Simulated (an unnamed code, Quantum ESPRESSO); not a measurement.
**BP (F-43m): third-order response**

Aim: Raman and infrared lines of BP (F-43m).

Program: Quantum ESPRESSO 8.0 development, patched. Level of theory: DFT LDA, scalar-relativistic, plane waves, PseudoDojo norm-conserving pseudopotentials. Results are calculated unless marked as measured.

**Measured values to reproduce.**

“Thermal expansion coefficients of high thermal conducting BAs and BP materials” (2019, arxiv:1906.04101) reports for BP, zinc blende, by single-crystal XRD (Mo K-alpha) (metal-flux-grown single crystal, 100 K): lattice constant a (cubic a at 100 K) 4.5383 ± 0.0008 Å.

“Boron phosphide under pressure: in situ study by Raman scattering and X-ray diffraction” (2015, arxiv:1505.05714) reports for BP, zinc blende, by Raman scattering, 514.5 nm, backscattering (synthetic BP; powder or crystal not specified, 300 K): Raman mode (TO at Gamma (T2), ambient spectrum) 794 cm⁻¹ [very weak band; the pressure fit in the same paper quotes about 797 cm-1].

## Step 1: The structure

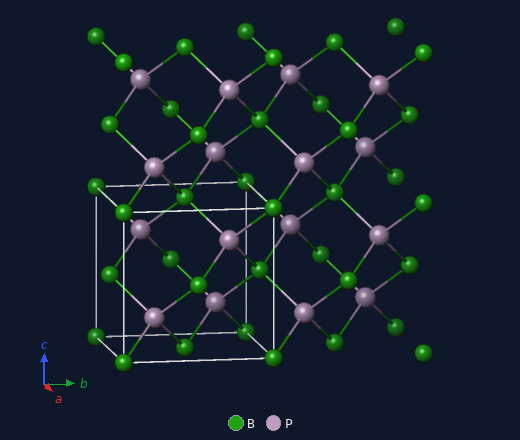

The cell as given, slightly off an axis (boron green, phosphorus pink). 1×2×2 cells are drawn. This picture shows the conventional cell, with its axes. Bonds to atoms that aren't drawn are left out. Some periodic images of atoms are drawn too.

## Step 2: A first look

Before anything dear is run, a loose run with smearing shows whether this is a metal and how far the cell is from rest.

The input, probe.in:

```
&control
   calculation = 'scf'
   prefix = 'x'
   outdir = './tmp'
   pseudo_dir = './pseudo'
   tprnfor = .true.
   tstress = .true.
   verbosity = 'high'
/
&system
   ibrav = 2
   celldm(1) = 8.57557715
   nat = 2
   ntyp = 2
   ecutwfc = 76.0
   occupations = 'smearing'
   smearing = 'gaussian'
   degauss = 0.01
/
&electrons
   conv_thr = 1.0d-07
   mixing_beta = 0.7
   electron_maxstep = 100
/
ATOMIC_SPECIES
 B      10.8100  B.upf
 P      30.9738  P.upf
ATOMIC_POSITIONS crystal
 B      0.000000000   0.000000000   0.000000000
 P      0.250000000   0.250000000   0.250000000
K_POINTS automatic
 6 6 6 0 0 0
```

Started as:

```bash
$ OMP_NUM_THREADS=1 mpirun -n 4 pw.x -nk 4 -in probe.in > probe.out
```

The program printed:

```text
[banners, grids, parts of the stress and lines that vanish by symmetry left out]
Program PWSCF v.8.0dev
     bravais-lattice index     =            2
     lattice parameter (alat)  =       8.5756  a.u.
[...]
kinetic-energy cutoff     =      76.0000  Ry
     charge density cutoff     =     304.0000  Ry
     scf convergence threshold =      1.0E-07
[...]
Exchange-correlation= SLA-PW-NOGX-NOGC
                           (   1   4   0   0   0   0   0)
[...]
24 Sym. Ops. (no inversion) found
[...]
(     0          1          0      )
                  (     0          0          1      )
[...]
(  0.0000000  1.0000000  0.0000000 )
                  (  0.0000000  0.0000000  1.0000000 )
[...]
(     1          0         -1      )
                  (     0          0         -1      )
[...]
(  0.0000000  1.0000000  0.0000000 )
[...]
(    -1          0          1      )
                  (    -1          0          0      )
[...]
(  0.0000000  0.0000000  1.0000000 )
                  (  0.0000000 -1.0000000  0.0000000 )
[...]
number of k points=    16  Gaussian smearing, width (Ry)=  0.0100
[...]
End of self-consistent calculation
[...]
the Fermi energy is     9.6465 ev
!    total energy              =     -19.88979683 Ry
[...]
convergence has been achieved in   6 iterations
[...]
atom    1 type  1   force =     0.00000000    0.00000000   -0.00000000
     atom    2 type  2   force =     0.00000000    0.00000000   -0.00000000
[...]
Total force =     0.000000     Total SCF correction =     0.000000
[...]
total   stress  (Ry/bohr**3)                   (kbar)     P=      -54.66
[...]
XML data file, charge density, pseudopotentials, collected wavefunctions

   JOB DONE.
```

Run time: 1.7 s. Hardware: 4 MPI ranks of Arm Neoverse V1, shared host.

Numbers from this step:

- volume per atom: 11.68 Å³
- pressure: -5.466 GPa
- gap on the k-mesh: 1.315 eV

A gap of 1.3 eV opens on this mesh, so the crystal is taken as an insulator; the start stands at -5.5 GPa.

## Step 3: Relaxing the cell and atoms

The harmonic expansion starts where the forces on the atoms vanish, and stress shifts the frequencies, so cell and atoms are relaxed with tight thresholds.

The input, relax.in:

```
&control
   calculation = 'vc-relax'
   prefix = 'x'
   outdir = './tmp'
   pseudo_dir = './pseudo'
   tprnfor = .true.
   tstress = .true.
   forc_conv_thr = 2.0d-05
   etot_conv_thr = 1.0d-07
   nstep = 40
/
&system
   ibrav = 2
   celldm(1) = 8.57557715
   nat = 2
   ntyp = 2
   ecutwfc = 76.0
   occupations = 'fixed'
   nbnd = 6
/
&electrons
   conv_thr = 1.0d-11
   mixing_beta = 0.7
   electron_maxstep = 100
/
&ions
/
&cell
   press_conv_thr = 0.2
/
ATOMIC_SPECIES
 B      10.8100  B.upf
 P      30.9738  P.upf
ATOMIC_POSITIONS crystal
 B      0.000000000   0.000000000   0.000000000
 P      0.250000000   0.250000000   0.250000000
K_POINTS automatic
 12 12 12 0 0 0
```

Started as:

```bash
$ OMP_NUM_THREADS=1 mpirun -n 4 pw.x -nk 4 -in relax.in > relax.out
```

The program printed:

```text
[banners, grids, parts of the stress and lines that vanish by symmetry left out]
[banner, memory and clock lines left out]
Program PWSCF v.8.0dev

[...]
kinetic-energy cutoff     =      76.0000  Ry
     charge density cutoff     =     304.0000  Ry
     scf convergence threshold =      1.0E-11
[...]
energy convergence thresh.=      1.0E-07
     force convergence thresh. =      2.0E-05
     press convergence thresh. =      2.0E-01
     Exchange-correlation= SLA-PW-NOGX-NOGC
                           (   1   4   0   0   0   0   0)
[...]
24 Sym. Ops. (no inversion) found
[...]
number of k points=    72
[...]
c_bands:  1 eigenvalues not converged
     c_bands: 1 eigenvalues not converged on the other pools
[...]
c_bands: 1 eigenvalues not converged on the other pools
[...]
End of self-consistent calculation
[...]
highest occupied, lowest unoccupied level (ev):     9.0220   10.2201
!    total energy              =     -19.89108219 Ry
[...]
convergence has been achieved in  10 iterations
[...]
atom    1 type  1   force =    -0.00000000   -0.00000000    0.00000000
     atom    2 type  2   force =     0.00000000    0.00000000    0.00000000
     Total force =     0.000000     Total SCF correction =     0.000000
[...]
total   stress  (Ry/bohr**3)                   (kbar)     P=      -55.94
[...]
number of bfgs steps    =   0
[...]
CELL_PARAMETERS (alat=  8.57557715)
[...]
ATOMIC_POSITIONS (crystal)
B                0.0000000000       -0.0000000000        0.0000000000
P                0.2500000000        0.2500000000        0.2500000000
[...]
New effective cutoffs (rho, wfc):  308.61   77.46
[...]
End of self-consistent calculation
[...]
highest occupied, lowest unoccupied level (ev):     9.4119   10.5755
!    total energy              =     -19.89208652 Ry
[...]
convergence has been achieved in   7 iterations
[...]
atom    1 type  1   force =    -0.00000000    0.00000000    0.00000000
     atom    2 type  2   force =     0.00000000   -0.00000000   -0.00000000
     Total force =     0.000000     Total SCF correction =     0.000000
[...]
total   stress  (Ry/bohr**3)                   (kbar)     P=       -9.32
[...]
number of bfgs steps    =   1
[...]
CELL_PARAMETERS (alat=  8.57557715)
[...]
ATOMIC_POSITIONS (crystal)
B               -0.0000000000        0.0000000000        0.0000000000
P                0.2500000000        0.2500000000        0.2500000000
[...]
New effective cutoffs (rho, wfc):  309.77   77.75
[...]
End of self-consistent calculation
[...]
highest occupied, lowest unoccupied level (ev):     9.4894   10.6462
!    total energy              =     -19.89211257 Ry
[...]
convergence has been achieved in   8 iterations
[...]
atom    1 type  1   force =     0.00000000    0.00000000    0.00000000
     atom    2 type  2   force =     0.00000000    0.00000000    0.00000000
     Total force =     0.000000     Total SCF correction =     0.000000
[...]
total   stress  (Ry/bohr**3)                   (kbar)     P=        0.45
[...]
number of bfgs steps    =   2
[...]
CELL_PARAMETERS (alat=  8.57557715)
[...]
ATOMIC_POSITIONS (crystal)
B                0.0000000000        0.0000000000       -0.0000000000
P                0.2500000000        0.2500000000        0.2500000000
[...]
New effective cutoffs (rho, wfc):  309.72   77.73
[...]
End of self-consistent calculation
[...]
highest occupied, lowest unoccupied level (ev):     9.4859   10.6430
!    total energy              =     -19.89211263 Ry
[...]
convergence has been achieved in   6 iterations
[...]
atom    1 type  1   force =     0.00000000    0.00000000    0.00000000
     atom    2 type  2   force =     0.00000000    0.00000000   -0.00000000
     Total force =     0.000000     Total SCF correction =     0.000000
[...]
total   stress  (Ry/bohr**3)                   (kbar)     P=       -0.00
[...]
bfgs converged in   4 scf cycles and   3 bfgs steps
[...]
End of BFGS Geometry Optimization
     Final enthalpy           =     -19.8921126345 Ry
     File ./tmp/x.bfgs deleted, as requested
[...]
CELL_PARAMETERS (alat=  8.57557715)
[...]
ATOMIC_POSITIONS (crystal)
B                0.0000000000        0.0000000000       -0.0000000000
P                0.2500000000        0.2500000000        0.2500000000
[...]
Final scf calculation at the relaxed structure.
[...]
kinetic-energy cutoff     =      76.0000  Ry
     charge density cutoff     =     304.0000  Ry
     scf convergence threshold =      1.0E-13
[...]
press convergence thresh. =      2.0E-01
     Exchange-correlation= SLA-PW-NOGX-NOGC
                           (   1   4   0   0   0   0   0)
[...]
24 Sym. Ops. (no inversion) found
[...]
number of k points=    72
[...]
c_bands: 1 eigenvalues not converged on the other pools
[...]
End of self-consistent calculation
[...]
highest occupied, lowest unoccupied level (ev):     9.4860   10.6430
!    total energy              =     -19.89209604 Ry
[...]
convergence has been achieved in  11 iterations
[...]
atom    1 type  1   force =     0.00000000    0.00000000   -0.00000000
     atom    2 type  2   force =     0.00000000   -0.00000000   -0.00000000
     Total force =     0.000000     Total SCF correction =     0.000000
[...]
total   stress  (Ry/bohr**3)                   (kbar)     P=       -0.14
[...]
XML data file, charge density, pseudopotentials, collected wavefunctions
```

Wall time 20 s (4 MPI ranks).

Step by step:

```csv
step,energy less that of the first step (eV),largest force (eV/Å),pressure (GPa),volume (Å³)
1,0.0000,0.0000,-5.59,23.36
2,-0.0137,0.0000,-0.93,22.70
3,-0.0140,0.0000,0.04,22.58
4,-0.0140,0.0000,0.00,22.58
5,-0.0138,0.0000,-0.01,22.58
```

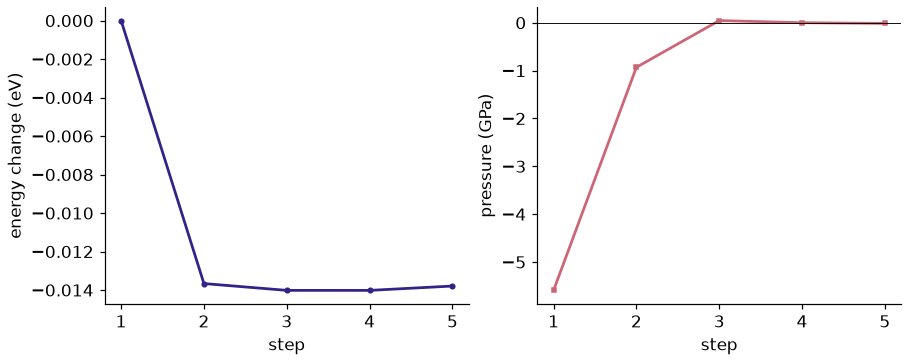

Energy and pressure along the relaxation.

```csv
"conventional cell, symmetrised",before,after,change
a (Å),4.538,4.487,-1.1 %
b (Å),4.538,4.487,-1.1 %
c (Å),4.538,4.487,-1.1 %
volume (Å³/atom),11.68,11.29,-3.3 %
```

The relaxed structure:

```
B P
1.0
    -2.24341    0.00000    2.24341
     0.00000    2.24341    2.24341
    -2.24341    2.24341    0.00000
B P
1 1
Direct
  0.00000 0.00000 0.00000
  0.25000 0.25000 0.25000
```

The last row of the table of steps is pw.x's closing run on a basis chosen anew for the final cell, so its energy can jump.

This step gave:

- volume per atom: 11.29 Å³
- pressure: -0.01400 GPa
- gap on the k-mesh: 1.157 eV

The volume changes by -3.3 % from the cell with which this run began.

## Step 4: Ground state

The response is built on this ground state, so it is converged far tighter than an energy would need. With a gap, occupations are fixed, which also allows the response to an electric field.

The input, scf.in:

```
&control
   calculation = 'scf'
   prefix = 'x'
   outdir = './tmp'
   pseudo_dir = './pseudo'
   tprnfor = .true.
   tstress = .true.
/
&system
   ibrav = 2
   celldm(1) = 8.47884898
   nat = 2
   ntyp = 2
   ecutwfc = 76.0
   occupations = 'fixed'
   nbnd = 6
/
&electrons
   conv_thr = 1.0d-12
   mixing_beta = 0.7
   electron_maxstep = 100
/
ATOMIC_SPECIES
 B      10.8100  B.upf
 P      30.9738  P.upf
ATOMIC_POSITIONS crystal
 B      0.000000000   0.000000000   0.000000000
 P      0.250000000   0.250000000   0.250000000
K_POINTS automatic
 12 12 12 0 0 0
```

Started as:

```bash
$ OMP_NUM_THREADS=1 mpirun -n 4 pw.x -nk 4 -in scf.in > scf.out
```

The program printed:

```text
[banners, grids, parts of the stress and lines that vanish by symmetry left out]
[banner, memory and clock lines left out]
Program PWSCF v.8.0dev

[...]
kinetic-energy cutoff     =      76.0000  Ry
     charge density cutoff     =     304.0000  Ry
     scf convergence threshold =      1.0E-12
[...]
Exchange-correlation= SLA-PW-NOGX-NOGC
                           (   1   4   0   0   0   0   0)
[...]
24 Sym. Ops. (no inversion) found
[...]
number of k points=    72
[...]
c_bands:  1 eigenvalues not converged
     c_bands: 2 eigenvalues not converged on the other pools
[...]
c_bands: 1 eigenvalues not converged on the other pools
[...]
End of self-consistent calculation
[...]
highest occupied, lowest unoccupied level (ev):     9.4860   10.6430
!    total energy              =     -19.89209604 Ry
[...]
convergence has been achieved in  10 iterations
[...]
atom    1 type  1   force =     0.00000000    0.00000000    0.00000000
     atom    2 type  2   force =    -0.00000000   -0.00000000   -0.00000000
     Total force =     0.000000     Total SCF correction =     0.000000
[...]
total   stress  (Ry/bohr**3)                   (kbar)     P=       -0.14
[...]
XML data file, charge density, pseudopotentials, collected wavefunctions
```

Run time: 5.4 s. Hardware: 4 MPI ranks.

The cell stands at -0.014 GPa, close enough for phonons.

(Part 1 of 3 ends here.)

[Host names and launcher messages were left out of these logs when they were recorded.]

[Logs are printed without paths, hosts, clocks, repeated set-up lines and the standing remarks that a program may print on its own settings, such as how far it seeks lower states.]

[Hosts, paths, dates, database ids (printed as entryN), source tags and the programs' standing remarks are cut or masked in the printed files.]
